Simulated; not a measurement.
# C₂H₉InS: single points with varied inputs, part 2 of 2

Gaussian basis; the settings change from run to run.

## 6. BCCD(T)/def2-SVP

This run has multiplicity 3, a grid of angular degree 23, correlated electrons set to outside_noble_gas.

File in.yaml:

```yaml
crystal:
  periodic: [false, false, false]
  atoms:
    - {symbol: C, position_ang: [-0.467057, 1.562652, -0.561949]}
    - {symbol: S, position_ang: [-0.688589, 0.286219, 0.681658]}
    - {symbol: C, position_ang: [0.946270, 0.263627, 1.424382]}
    - {symbol: In, position_ang: [-0.583700, -1.974104, -0.872683]}
    - {symbol: H, position_ang: [-1.399706, 1.627460, -1.121396]}
    - {symbol: H, position_ang: [-0.265491, 2.519435, -0.079062]}
    - {symbol: H, position_ang: [0.337367, 1.297108, -1.247799]}
    - {symbol: H, position_ang: [0.944671, -0.527043, 2.173965]}
    - {symbol: H, position_ang: [1.147566, 1.220948, 1.906315]}
    - {symbol: H, position_ang: [1.706249, 0.038243, 0.676299]}
    - {symbol: H, position_ang: [-0.588483, -1.090790, -2.369422]}
    - {symbol: H, position_ang: [-2.022883, -2.777000, -0.353865]}
    - {symbol: H, position_ang: [0.954185, -2.481655, -0.241744]}
basis:
  gaussian: {orbitals: def2-SVP, final_grid: {core_spheres: 8, valence_spheres: 7, degree: 23}}
magnetization: {spin_polarized: true, initial_magnetization: 2}
hamiltonian: {xc: {name: HF}}
correlation: {method: bccd_t, electrons: outside_noble_gas}
```

Run with:

```sh
$ dft run in.yaml --threads 4 --pin off --events-out ev --progress --plain --max-ram 10444MiB
```

The program printed, shortened:

```text
Functional definition: HF
  name "HF"
  cite "Fock, Z. Phys. 61, 126 (1930) doi:10.1007/BF01340294"
  parent pbe
[...]
1256 factors; integrals over basis functions are off by at most 1.1e-3 eV
[...]
mean field -18157.33103927 eV, -667.2696082123 hartree, gradient 2.8e-6 eV, S^2 2.007299; 29 other end points of the search recorded, 0 dependent functions left out
determinant -18157.33103927 eV, -667.2696082123 hartree, with singles and doubles -18172.67663515 eV, -667.8335484592 hartree
determinant -18157.30207082 eV, -667.2685436412 hartree, with singles and doubles -18172.66730213 eV, -667.8332054768 hartree
determinant -18157.30193979 eV, -667.2685388258 hartree, with singles and doubles -18172.66682077 eV, -667.8331877875 hartree
determinant -18157.23166042 eV, -667.2659561067 hartree, with singles and doubles -18172.70692822 eV, -667.8346617089 hartree
[...]
determinant -18157.23127961 eV, -667.2659421124 hartree, with singles and doubles -18172.71377580 eV, -667.8349133530 hartree
determinant -18157.20495460 eV, -667.2649746861 hartree, with singles and doubles -18172.69073120 eV, -667.8340664793 hartree
determinant -18156.96159478 eV, -667.2560313775 hartree, with singles and doubles -18172.40276083 eV, -667.8234837636 hartree
16 core orbitals not correlated, not the lowest: weight in the atoms' cores, before any rotation towards them, 0.982 or more for the frozen orbitals, at most 0.013 for the correlated occupied ones
reference -18157.23166042 eV, -667.2659561067 hartree; 14, 12 occupied and 87, 89 virtual orbitals, 1256 factors
second order -13.56478685 eV of doubles, -0.00000000 eV of singles
cycle   1  -15.47153460 eV  change    1.1e-2 eV  update   1.6e-2
[...]
cycle  23  -15.45982463 eV  change   -1.7e-5 eV  update   1.1e-5
perturbative correction -0.49370397 eV, -0.0181432863 hartree
Total energy: -18173.18518902 eV, -667.8522374692 hartree
```

It took 2 min on 4 threads of AMD EPYC 9R45, shared host; peak memory 1.5 GiB.

⟨S²⟩ 2.090.

## 7. wB97X/def2-SVP

This run has charge +1, multiplicity 2, high accuracy, the search for lower states set to off.

in.yaml: that of step 6 with these lines changed.

```diff
@@ -17,5 +17,7 @@
 basis:
-  gaussian: {orbitals: def2-SVP, final_grid: {core_spheres: 8, valence_spheres: 7, degree: 23}}
-magnetization: {spin_polarized: true, initial_magnetization: 2}
-hamiltonian: {xc: {name: HF}}
-correlation: {method: bccd_t, electrons: outside_noble_gas}
+  gaussian: {orbitals: def2-SVP}
+total_charge: 1
+magnetization: {spin_polarized: true, initial_magnetization: 1}
+hamiltonian: {xc: {name: wB97X}}
+accuracy: high
+scf: {lower_state_search: off}
```

The command is unchanged.

The program printed, shortened:

```text
Functional definition: wB97X
  name "wB97X"
  cite "Chai & Head-Gordon, J. Chem. Phys. 128, 084106 (2008) doi:10.1063/1.2834918"
  cite "Becke, J. Chem. Phys. 107, 8554 (1997) doi:10.1063/1.475007"
[...]
  # The coefficients of nought are those of the uniform gas.
[...]
      + exact_x_lr(omega)
[...]
      + integral(e_c_pw_opposite_spin*poly(b97_u_opposite, 1, cos1, cos2, cos3, cos4))
[...]
2929 factors; integrals over basis functions are off by at most 2.0e-8 eV
516 factors; integrals over basis functions are off by at most 2.5e-9 eV
[...]
mean field -18215.01043767 eV, -669.3892870068 hartree, gradient 2.9e-8 eV, S^2 0.766123; 0 other end points of the search recorded, 0 dependent functions left out
reference -18215.01043353 eV, -669.3892868549 hartree; 29, 28 occupied and 88, 89 virtual orbitals, 2929 factors
Total energy: -18215.01043353 eV, -669.3892868549 hartree
Checks for a lower state left out: stability, starts, cluster_reference, orbital_swaps, neighbouring_geometries, increment
```

It took 8.5 s on 4 threads of AMD EPYC 9R45, shared host; peak memory 0.91 GiB.

⟨S²⟩ 0.766.

## 8. wB97M-V/def2-TZVP

Options: charge +1, multiplicity 2, high accuracy, the search for lower states set to full.

in.yaml: that of step 7 with these lines changed.

```diff
@@ -17,7 +17,7 @@
 basis:
-  gaussian: {orbitals: def2-SVP}
+  gaussian: {orbitals: def2-TZVP}
 total_charge: 1
 magnetization: {spin_polarized: true, initial_magnetization: 1}
-hamiltonian: {xc: {name: wB97X}}
+hamiltonian: {xc: {name: wB97M-V}}
 accuracy: high
-scf: {lower_state_search: off}
+scf: {lower_state_search: full}
```

The command is unchanged.

The program printed, shortened:

```text
Functional definition: wB97M-V
  name "wB97M-V"
  cite "Mardirossian & Head-Gordon, J. Chem. Phys. 144, 214110 (2016) doi:10.1063/1.4952647"
  cite "Becke, J. Chem. Phys. 107, 8554 (1997) doi:10.1063/1.475007"
  cite "Vydrov & Van Voorhis, J. Chem. Phys. 133, 244103 (2010) doi:10.1063/1.3521275"
  # Of w^i u^j: cxij and so on, Table III.
[...]
  gx(w, u) = 1 - cx + cx01*u + cx10*w
  gss(w, u) = css00 + css04*u^4 + css10*w + css20*w^2 + css43*w^4*u^3
  gos(w, u) = cos00 + cos10*w + (cos20 + cos21*u)*w^2 + (cos60 + cos61*u)*w^6
[...]
      + integral(e_c_pw_mod_opposite_spin*gos(b97_w_opposite, b97_u_opposite)) + vv10(b, c)
4055 factors; integrals over basis functions are off by at most 6.0e-9 eV
604 factors; integrals over basis functions are off by at most 1.9e-9 eV
[...]
mean field -18217.24463515 eV, -669.4713922499 hartree, gradient 2.8e-8 eV, S^2 0.762875; 8 other end points of the search recorded, 0 dependent functions left out
reference -18217.24464244 eV, -669.4713925177 hartree; 29, 28 occupied and 174, 175 virtual orbitals, 4055 factors
Total energy: -18217.24464244 eV, -669.4713925177 hartree
```

Run time: 1.8 min. Hardware: 4 threads of AMD EPYC 9R45, shared host; peak memory 3 GiB.

⟨S²⟩ 0.763.

## 9. BHLYP/def2-SVP

This run has a grid of angular degree 11.

in.yaml: that of step 8 with these lines changed.

```diff
@@ -17,7 +17,3 @@
 basis:
-  gaussian: {orbitals: def2-TZVP}
-total_charge: 1
-magnetization: {spin_polarized: true, initial_magnetization: 1}
-hamiltonian: {xc: {name: wB97M-V}}
-accuracy: high
-scf: {lower_state_search: full}
+  gaussian: {orbitals: def2-SVP, final_grid: {core_spheres: 5, valence_spheres: 4, degree: 11}}
+hamiltonian: {xc: {name: BHLYP}}
```

The command is unchanged.

The program printed:

```text
Functional definition: BHLYP
  name "BHLYP"
  cite "Becke, J. Chem. Phys. 98, 1372 (1993) doi:10.1063/1.464304"
  cite "Becke, Phys. Rev. A 38, 3098 (1988) doi:10.1103/PhysRevA.38.3098"
  cite "Lee, Yang & Parr, Phys. Rev. B 37, 785 (1988) doi:10.1103/PhysRevB.37.785"
  parameter a = 0.5
  exchange = (1 - a)*b88_x + a*exact_x
  correlation = lyp_c
1256 factors; integrals over basis functions are off by at most 1.1e-3 eV
mean field evaluation 1: about -18217.1631 eV, gradient 3.4e1 eV
mean field evaluation 2: about -18218.1893 eV, gradient 2.7e1 eV
mean field evaluation 4: about -18220.0076 eV, gradient 4.9e-1 eV
mean field evaluation 8: about -18220.3824 eV, gradient 3.9e-2 eV
mean field evaluation 16: about -18220.3825 eV, gradient 3.4e-5 eV
mean field -18220.38249183 eV, -669.5867063560 hartree, gradient 3.4e-5 eV, S^2 0.000000; 0 other end points of the search recorded, 0 dependent functions left out
reference -18220.38270014 eV, -669.5867140111 hartree; 29, 29 occupied and 88, 88 virtual orbitals, 1256 factors
Total energy: -18220.38270014 eV, -669.5867140111 hartree
```

Run time: 0.45 s. Hardware: 4 threads of AMD EPYC 9R45, shared host.

## 10. revPBE0/def2-mTZVP

Options: D3(BJ) with three-body dispersion.

in.yaml: that of step 9 with these lines changed.

```diff
@@ -17,3 +17,4 @@
 basis:
-  gaussian: {orbitals: def2-SVP, final_grid: {core_spheres: 5, valence_spheres: 4, degree: 11}}
-hamiltonian: {xc: {name: BHLYP}}
+  gaussian: {orbitals: def2-mTZVP}
+hamiltonian: {xc: {name: revPBE0}, dispersion: d3bjatm}
+output: {forces: true}
```

The command is unchanged.

The program printed, shortened:

```text
Functional definition: revPBE0
  name "revPBE0"
  cite "Zhang & Yang, Phys. Rev. Lett. 80, 890 (1998) doi:10.1103/PhysRevLett.80.890"
  cite "Adamo & Barone, J. Chem. Phys. 110, 6158 (1999) doi:10.1063/1.478522"
  cite "Perdew, Burke & Ernzerhof, Phys. Rev. Lett. 77, 3865 (1996) doi:10.1103/PhysRevLett.77.3865"
[...]
1306 factors; integrals over basis functions are off by at most 1.0e-3 eV
[...]
mean field -18228.49042079 eV, -669.8846672493 hartree, gradient 3.3e-5 eV, S^2 0.000000; 0 other end points of the search recorded, 0 dependent functions left out
[...]
reference -18228.49048161 eV, -669.8846694847 hartree; 29, 29 occupied and 94, 94 virtual orbitals, 1306 factors
Total energy: -18229.12902086 eV, -669.9081353692 hartree
Atom 0 at    -0.467057     1.562652    -0.561949 Å, force     0.046170     0.232112    -0.225915 eV/Å
[...]
Atom 3 at    -0.583700    -1.974104    -0.872683 Å, force    -0.001247    -0.057280    -0.036686 eV/Å
Atom 4 at    -1.399706     1.627460    -1.121396 Å, force     0.030169     0.028313    -0.018436 eV/Å
Atom 5 at    -0.265491     2.519435    -0.079062 Å, force     0.004252     0.008183    -0.040617 eV/Å
Atom 6 at     0.337367     1.297108    -1.247799 Å, force    -0.017528     0.043911    -0.008857 eV/Å
Atom 7 at     0.944671    -0.527043     2.173965 Å, force     0.041331     0.017646    -0.002341 eV/Å
Atom 8 at     1.147566     1.220948     1.906315 Å, force     0.035792    -0.020863     0.003822 eV/Å
Atom 9 at     1.706249     0.038243     0.676299 Å, force     0.019145     0.010095     0.043199 eV/Å
Atom 10 at    -0.588483    -1.090790    -2.369422 Å, force    -0.000461     0.060692    -0.096470 eV/Å
Atom 11 at    -2.022883    -2.777000    -0.353865 Å, force    -0.101341    -0.053049     0.039153 eV/Å
Atom 12 at     0.954185    -2.481655    -0.241744 Å, force     0.101006    -0.030389     0.042883 eV/Å
Dipole moment:     0.301106     0.777668     0.294854 e Å
```

Run time: 1.1 s. Hardware: 4 threads of AMD EPYC 9R45, shared host.

Largest force 0.543 eV/Å, dipole 4.25 D.

## 11. All runs side by side

| level | charge | multiplicity | geometry | functions | energy (eV) | time |
| --- | --- | --- | --- | --- | --- | --- |
| revPBE0/def2-mTZVP | 0 | 1 | shaken | 123 | -18228.294 | 1.1 s |
| HSE06/def2-SVPD | 0 | 1 | scaled | 171 | -18215.124 | 1.9 s |
| rPW86-PBE/def2-TZVP | 1 | 2 | relaxed | 203 | -18242.491 | 10 s |
| wPBEh/def2-SVPD | 0 | 1 | relaxed | 171 | -18218.530 | 1.9 s |
| BCCD(T)/def2-SVP | 0 | 3 | relaxed | 117 | -18173.185 | 2 min |
| wB97X/def2-SVP | 1 | 2 | relaxed | 117 | -18215.010 | 8.5 s |
| wB97M-V/def2-TZVP | 1 | 2 | relaxed | 203 | -18217.245 | 1.8 min |
| BHLYP/def2-SVP | 0 | 1 | relaxed | 117 | -18220.383 | 0.45 s |
| revPBE0/def2-mTZVP | 0 | 1 | relaxed | 123 | -18229.129 | 1.1 s |

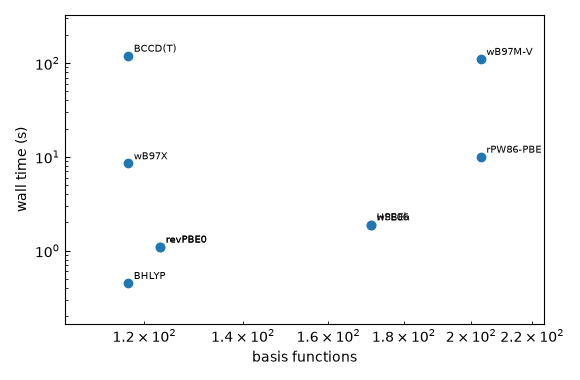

Wall time against the number of basis functions (shared host).

## 12. Outcome

What follows sums up all 2 parts.

| quantity | value |
| --- | --- |
| runs | 9 |
| quickest | BHLYP/def2-SVP, 0.45 s |
| slowest | BCCD(T)/def2-SVP, 2 min |
| spread of total energies, same state and geometry | 10.6 eV |
| dipole, same state and geometry | 4.25 to 4.28 D |

Run time spans a factor of 266, from BHLYP/def2-SVP to BCCD(T)/def2-SVP. The jobs differ in tasks and options as well as level. Total energies at one charge and spin differ by 11 eV between levels, so only differences within one level mean anything. At the PBE0-D4/def2-TZVP geometry and in the same state, runs without warnings or point charges leave forces up to 0.54 eV/Å (revPBE0/def2-mTZVP), against 3.2 eV/Å where the atoms were moved.
